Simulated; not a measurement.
# Single-point calculation, with input and output: Br2

- system: Br2
- method: RKS PBE-D4/def2-TZVPPD

The input adds 2 ghost centres (basis functions without nuclei or electrons, not drawn) at the places of a partner molecule, so the energy is that in the basis of the pair. The geometry: rigid move from PBE0-D4/def2-TZVP.

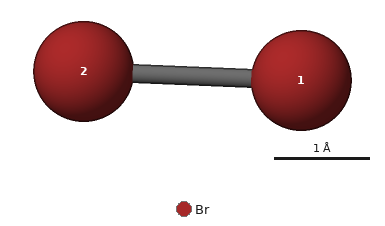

*The structure as given in the input (ball-and-stick view, seen at a tilt; atoms are numbered from 1 in the order of the input).*

Bond lengths as drawn: Br–Br 2.30 Å.

### Key numbers

| quantity | value |
| --- | --- |
| outcome | converged |
| total energy | −140071.5898 eV |
| mean-field energy | −140071.5497 eV |
| dispersion energy | −0.0401 eV |
| SCF solution under orbital rotations | stable |
| hardware | 4 threads of Arm Neoverse V1, 23 GiB of memory available, shared host |
| wall time | 1.4 s (CPU time 4.9 s) |
| peak memory | 0.42 GiB |

### The input
```yaml
crystal:
  periodic: [false, false, false]
  atoms:
    - {symbol: Br, position_ang: [-1.968067, -0.995347, 2.746934]}
    - {symbol: Br, position_ang: [-0.885549, -0.474676, 0.788783]}
basis:
  gaussian:
    orbitals: "def2-TZVPPD.json"
    ghost_atoms:
      - {symbol: Br, position_ang: [0.833523, 0.368667, -2.046571]}
      - {symbol: H, position_ang: [1.825382, 1.001003, -1.247773]}
hamiltonian: {xc: pbe, dispersion: d4}
```

Command:
```bash
dft run in.yaml --threads 4 --pin off --events-out ev --progress --plain --max-ram 9574MiB
```

### The program's output
```
Functional definition: PBE
  name "PBE"
  cite "Perdew, Burke & Ernzerhof, Phys. Rev. Lett. 77, 3865 (1996) doi:10.1103/PhysRevLett.77.3865"
  parent pbe
  parameter kappa = 0.804
  parameter beta = 0.06672455060314922
  exchange = pbe_x(kappa = kappa, mu = beta*pi^2/3)
  correlation = pbe_c(beta = beta)
1306 factors; their error is unknown
mean field evaluation 1: about -140071.3936 eV, gradient 1.3e1 eV
mean field evaluation 2: about -140071.5215 eV, gradient 7.7e0 eV
mean field evaluation 4: about -140071.5533 eV, gradient 1.8e-1 eV
mean field evaluation 8: about -140071.5497 eV, gradient 4.0e-2 eV
mean field -140071.54968675 eV, -5147.5345070817 hartree, gradient 3.8e-5 eV, S^2 0.000000; 0 other end points of the search recorded, 0 dependent functions left out
reference -140071.54974026 eV, -5147.5345090481 hartree; 35, 35 occupied and 153, 153 virtual orbitals, 1306 factors
Total energy: -140071.58980388 eV, -5147.5359813590 hartree
```
